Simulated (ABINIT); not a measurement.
# LiTaO3 (R3c): G0W0 with ABINIT, start to end

How does a plane-wave GW calculation on LiTaO3 (R3c) run from the first input to the gap?

Calculated with ABINIT 10.8.3; LDA and many-body steps on it, plane waves.

## Step 1: Starting point

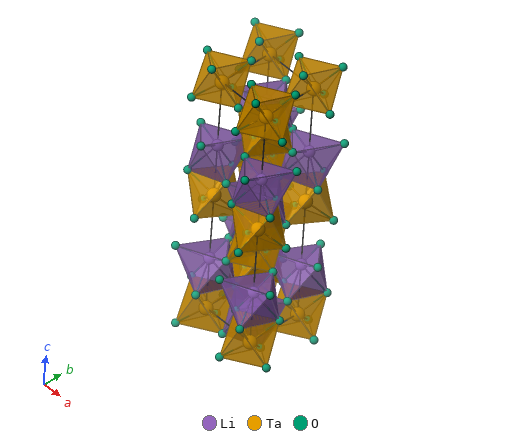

Start, viewed slightly off an axis; lithium purple, tantalum orange, oxygen teal. This picture shows the conventional cell, with its axes. Some periodic images of atoms are drawn too.

The cell and positions come from the Crystallography Open Database and are kept as given unless a step says otherwise. Spin-orbit coupling is left out unless a step names it.

## Step 2: Ground state

This step: ABINIT 10.8.3; DFT, LDA, plane waves, norm-conserving pseudopotentials.

The ground-state density comes first.

The input, run.abi:

```
acell 3*1.0 Angstrom
rprim 
  2.576999999999 1.487831643701 4.594333333300
  -2.576999999999 1.487831643701 4.594333333300
  -0.000000000000 -2.975663287402 4.594333333300
ntypat 3
znucl 3 73 8
natom 10
typat 1 1 2 2 3 3 3 3 3 3
xred 
  0.280800000000 0.280800000000 0.280800000000
  0.780800000000 0.780800000000 0.780800000000
  0.000900000000 0.000900000000 0.000900000000
  0.500900000000 0.500900000000 0.500900000000
  0.119270000000 0.363700000000 0.726430000000
  0.726430000000 0.119270000000 0.363700000000
  0.363700000000 0.726430000000 0.119270000000
  0.226430000000 0.863700000000 0.619270000000
  0.863700000000 0.619270000000 0.226430000000
  0.619270000000 0.226430000000 0.863700000000
pp_dirpath "pseudos"
pseudos "Li.upf, Ta.upf, O.upf"
ecut 36
ngkpt 6 6 6
nshiftk 1
shiftk 0 0 0
kptopt 1
chksymbreak 0
nband 43
occopt 1
tolvrs 1e-10
nstep 60
prtwf 0
optforces 0
optstress 0
indata_prefix "in"
outdata_prefix "out"
tmpdata_prefix "tmp"
```

Run with:

```bash
OMP_NUM_THREADS=1 mpirun -n 4 abinit run.abi > log
```

Numbers of over 12 decimals in the logs are rounded to 6 here.

The log of the run:

```text
.Version 10.8.3 of ABINIT. v10.8.2 released Aug 2026.

 Symmetries : space group R3 c (#161); Bravais hR (rhombohedral)
================================================================================
 Values of the parameters that define the memory need of the present run
     intxc =       0    ionmov =       0      iscf =       7    lmnmax =       8
     lnmax =       8     mgfft =      60  mpssoang =       4    mqgrid =    3001
     natom =      10  nloc_mem =       1    nspden =       1   nspinor =       1
    nsppol =       1      nsym =       6    n1xccc =    2501    ntypat =       3
    occopt =       1   xclevel =       1
-    mband =          43        mffmem =           1         mkmem =           8
       mpw =        7382          nfft =      216000          nkpt =          32
================================================================================
  Rough estimation (10% accuracy) of disk space for files :
================================================================================

--------------------------------------------------------------------------------
------------- Echo of variables that govern the present computation ------------
--------------------------------------------------------------------------------
 -outvars: echo values of preprocessed input variables --------
            acell      1.8897261259E+00  1.8897261259E+00  1.8897261259E+00 Bohr

      chksymbreak           0
             ecut      3.60000000E+01 Hartree
-          fftalg         312

              ixc       -1012
              kpt      0.00000000E+00  0.00000000E+00  0.00000000E+00
                       1.66666667E-01  0.00000000E+00  0.00000000E+00
                       3.33333333E-01  0.00000000E+00  0.00000000E+00
                       5.00000000E-01  0.00000000E+00  0.00000000E+00
                       1.66666667E-01  1.66666667E-01  0.00000000E+00
                       3.33333333E-01  1.66666667E-01  0.00000000E+00
                       5.00000000E-01  1.66666667E-01  0.00000000E+00
                      -3.33333333E-01  1.66666667E-01  0.00000000E+00
                      -1.66666667E-01  1.66666667E-01  0.00000000E+00
   [... 21 further rows ...]
                      -3.33333333E-01  5.00000000E-01  3.33333333E-01
                       5.00000000E-01  5.00000000E-01  5.00000000E-01
         kptrlatt        6    0    0      0    6    0      0    0    6
          kptrlen      5.84378907E+01
P           mkmem           8
            natom          10
            nband          43
            ngfft          60      60      60
             nkpt          32
            nstep          60
             nsym           6
           ntypat           3
              occ      2.000000  2.000000  2.000000  2.000000  2.000000  2.000000
                       2.000000  2.000000  2.000000  2.000000  2.000000  2.000000
                       2.000000  2.000000  2.000000  2.000000  2.000000  2.000000
                       2.000000  2.000000  2.000000  2.000000  2.000000  2.000000
                       2.000000  2.000000  2.000000  2.000000  2.000000  2.000000
                       2.000000  2.000000  2.000000  2.000000  0.000000  0.000000
                       0.000000  0.000000  0.000000  0.000000  0.000000  0.000000
                       0.000000
        optforces           0
        optstress           0
            prtwf           0
            rprim      2.5770000000E+00  1.4878316437E+00  4.5943333333E+00
[...]
spgroup         161

           tolvrs      1.00000000E-10

             xred      2.8080000000E-01  2.8080000000E-01  2.8080000000E-01
[...]
znucl        3.00000   73.00000    8.00000

================================================================================

 chkinp: Checking input parameters for consistency.

================================================================================
== DATASET  1 ==================================================================
-   mpi_nproc: 4, omp_nthreads: 1 (-1 if OMP is not activated)

--- !DatasetInfo
iteration_state: {dtset: 1, }
dimensions: {natom: 10, nkpt: 32, mband: 43, nsppol: 1, nspinor: 1, nspden: 1, mpw: 7382, }
cutoff_energies: {ecut:  36.0, pawecutdg:  -1.0, }
electrons: {nelect:   6.80000000E+01, charge:   0.00000000E+00, occopt:   1.00000000E+00, tsmear:   1.00000000E-02, }

 Real(R)+Recip(G) space primitive vectors, cartesian coordinates (Bohr,Bohr^-1):
 R(1)=  4.8698242  2.8115943  8.6820317  G(1)=  0.1026731  0.0592783  0.0383935
 R(2)= -4.8698242  2.8115943  8.6820317  G(2)= -0.1026731  0.0592783  0.0383935
 R(3)=  0.0000000 -5.6231887  8.6820317  G(3)=  0.0000000 -0.1185567  0.0383935
 Unit cell volume ucvol=  7.1324472E+02 bohr^3
 Angles (23,13,12)=  5.61709503E+01  5.61709503E+01  5.61709503E+01 degrees

 getcut: wavevector=  0.0000  0.0000  0.0000  ngfft=  60  60  60
         ecut(hartree)=     36.000   => boxcut(ratio)=   2.14780

--- Pseudopotential description ------------------------------------------------
- Li Generated using ONCVPSP code by D. R. Hamann
-  3.00000   3.00000  180309                  znucl, zion, pspdat
12 -1012 1 -1 1944                            pspcod,pspxc,lmax,lloc,mmax
     nproj     2     2     0     0
  pspatm : epsatm=    2.61415252
         --- l  ekb(1:nproj) -->
[...]
-  8.00000   6.00000  201201                  znucl, zion, pspdat
12 -1012 2 -1 926                             pspcod,pspxc,lmax,lloc,mmax
     nproj     2     2     1     0
  pspatm : epsatm=    6.27558587
         --- l  ekb(1:nproj) -->
[...]
2   -1.033686
 pspatm: atomic psp has been read  and splines computed

   5.86075303E+03                                ecore*ucvol(ha*bohr**3)
--------------------------------------------------------------------------------

_setup2: Arith. and geom. avg. npw (full set) are    7358.431    7358.424

================================================================================

--- !BeginCycle
iteration_state: {dtset: 1, }
solver: {iscf: 7, nstep: 60, nline: 4, wfoptalg: 0, }
tolerances: {tolvrs: 1.00E-10, }

     iter   Etot(hartree)      deltaE(h)  residm     vres2
 ETOT  1  -243.15684239785    -2.432E+02 1.098E-01 4.372E+03
 ETOT  2  -241.55426772413     1.603E+00 4.289E-02 1.190E+04
 ETOT  3  -244.12605123327    -2.572E+00 1.570E-02 2.540E+02
 ETOT  4  -244.14749821106    -2.145E-02 4.051E-03 1.388E+02
 ETOT  5  -244.15503566471    -7.537E-03 4.520E-03 4.401E+01
 ETOT  6  -244.16401073559    -8.975E-03 3.469E-03 1.909E+00
 ETOT  7  -244.16433870280    -3.280E-04 2.088E-03 5.097E-02
 ETOT  8  -244.16434498107    -6.278E-06 3.156E-03 2.703E-03
 ETOT  9  -244.16434525407    -2.730E-07 3.248E-03 3.110E-05
 ETOT 10  -244.16434526019    -6.121E-09 2.858E-03 1.217E-05
 ETOT 11  -244.16434526119    -9.923E-10 5.547E-03 1.312E-07
 ETOT 12  -244.16434526121    -2.404E-11 6.968E-03 2.525E-09
 ETOT 13  -244.16434526120     6.025E-12 2.655E-03 8.532E-12

 At SCF step   13       vres2   =  8.53E-12 < tolvrs=  1.00E-10 =>converged.

--- !ResultsGS
iteration_state: {dtset: 1, }
comment   : Summary of ground state results
lattice_vectors:
- [  4.8698242,   2.8115943,   8.6820317, ]
- [ -4.8698242,   2.8115943,   8.6820317, ]
- [ -0.0000000,  -5.6231887,   8.6820317, ]
lattice_lengths: [  10.34398,   10.34398,   10.34398, ]
lattice_angles: [ 56.171,  56.171,  56.171, ] # degrees, (23, 13, 12)
lattice_volume:   7.1324472E+02
convergence: {deltae:  6.025E-12, res2:  8.532E-12, residm:  2.655E-03, diffor:  0.000E+00, }
etotal    :  -2.44164345E+02
entropy   :   0.00000000E+00
fermie    :   1.43679842E-01
cartesian_stress_tensor: null
pressure_GPa: null
xred      :
- [  2.8080E-01,   2.8080E-01,   2.8080E-01, Li]
- [  7.8080E-01,   7.8080E-01,   7.8080E-01, Li]
- [  9.0000E-04,   9.0000E-04,   9.0000E-04, Ta]
- [  5.0090E-01,   5.0090E-01,   5.0090E-01, Ta]
- [  1.1927E-01,   3.6370E-01,   7.2643E-01,  O]
- [  7.2643E-01,   1.1927E-01,   3.6370E-01,  O]
- [  3.6370E-01,   7.2643E-01,   1.1927E-01,  O]
- [  2.2643E-01,   8.6370E-01,   6.1927E-01,  O]
- [  8.6370E-01,   6.1927E-01,   2.2643E-01,  O]
- [  6.1927E-01,   2.2643E-01,   8.6370E-01,  O]
cartesian_forces: null
force_length_stats: {min: null, max: null, mean: null, }

 Integrated electronic density in atomic spheres:
 ------------------------------------------------
 Atom  Sphere_radius  Integrated_density
[...]
================================================================================

 ----iterations are completed or convergence reached----

 Mean square residual over all n,k,spin=   34.057E-07; max=  26.545E-04
 reduced coordinates (array xred) for   10 atoms
[...]
0.363700000000      0.726430000000      0.119270000000
       0.226430000000      0.863700000000      0.619270000000
       0.863700000000      0.619270000000      0.226430000000
       0.619270000000      0.226430000000      0.863700000000
 rms dE/dt=  0.0000E+00; max dE/dt=  0.0000E+00; dE/dt below (all hartree)
    1       0.000000000000      0.000000000000      0.000000000000
    2       0.000000000000      0.000000000000      0.000000000000
    3       0.000000000000      0.000000000000      0.000000000000
    4       0.000000000000      0.000000000000      0.000000000000
    5       0.000000000000      0.000000000000      0.000000000000
    6       0.000000000000      0.000000000000      0.000000000000
    7       0.000000000000      0.000000000000      0.000000000000
    8       0.000000000000      0.000000000000      0.000000000000
    9       0.000000000000      0.000000000000      0.000000000000
   10       0.000000000000      0.000000000000      0.000000000000

 cartesian coordinates (angstrom) at end:
[...]
6      1.564651     0.176010     5.556387
    7     -0.934755     1.267023     5.556387
    8     -1.642245    -0.220809     7.853553
    9      0.629896     1.532630     7.853553
   10      1.012349    -1.311821     7.853553
 length scales=  1.889726125908  1.889726125908  1.889726125908 bohr
              =  1.000000000000  1.000000000000  1.000000000000 angstroms
 prteigrs : about to open file out_EIG
 Fermi (or HOMO) energy (hartree) =   0.14368   Average Vxc (hartree)=  -0.42595
 Eigenvalues (hartree) for nkpt=  32  k points:
 kpt#   1, nband= 43, wtk=  0.00463, kpt=  0.0000  0.0000  0.0000 (reduced coord)
  -2.31294   -2.31277   -1.37993   -1.37981   -1.08800   -1.08800   -1.08669   -1.08389
  -1.08389   -1.08184   -0.48353   -0.44889   -0.44889   -0.41204   -0.40625   -0.40625
  -0.03240   -0.02895   -0.02895   -0.01644   -0.01644   -0.00594    0.05761    0.05761
   0.06415    0.09527    0.11513    0.11868    0.11868    0.12572    0.12572    0.12960
   0.14291    0.14291    0.28318    0.28318    0.29603    0.35973    0.35973    0.37960
   0.39557    0.47364    0.47811
 prteigrs : prtvol=0 or 1, do not print more k-points.

--- !EnergyTerms
iteration_state     : {dtset: 1, }
comment             : Components of total free energy in Hartree
kinetic             :  1.10746410201863E+02
hartree             :  5.20216444088138E+01
xc                  : -5.73394097965078E+01
Ewald energy        : -1.64799577323242E+02
psp_core            :  8.21702970378498E+00
local_psp           : -1.76926901529434E+02
non_local_psp       : -1.60835409264811E+01
total_energy        : -2.44164345261203E+02
total_energy_eV     : -6.64405030639967E+03
band_energy         : -3.07992116211923E+01

== END DATASET(S) ==============================================================
================================================================================

 -outvars: echo values of variables after computation  --------
           etotal     -2.4416434526E+02
            nband          43
             nkpt          32
          spgroup         161
 [... the other variables as echoed above ...]

 Calculation completed.
```

Wall time 3.3 min (4 MPI ranks of Arm Neoverse V1, shared host); peak memory 0.59 GiB.

Numbers from this step:

```
total energy               : -6644.0503 eV
gap                        : 3.796 eV
k of the valence top       : 0.1667, 0.1667, 0.1667
k of the conduction bottom : 0, 0, 0
least direct gap           : 3.817 eV
```

The gap is indirect, with the least direct gap 0.02 eV higher.

(Continued in part 2 of 3.)

[Paths, hosts, dates, memory and timing lines, banners, echoed tables and standing remarks are left out of the program output.]

[Logs are printed without paths, hosts, clocks, repeated set-up lines and the standing remarks that a program may print on its own settings, such as how far it seeks lower states.]

[Runs of the session that timed out or met a known fault of the program may be left out.]

[Hosts, paths, dates, database ids (printed as entryN), source tags and the programs' standing remarks are cut or masked in the printed files.]

[G0W0 gaps are taken among the corrected bands and points alone; a level outside them can change the order at an edge.]

[Where the unnamed code stands beside ABINIT at settings called matched, ABINIT's density can come from a denser mesh and the files from another edition; pairs whose starting gaps differed by over 0.03 eV were left out, so agreement reads better than it is.]
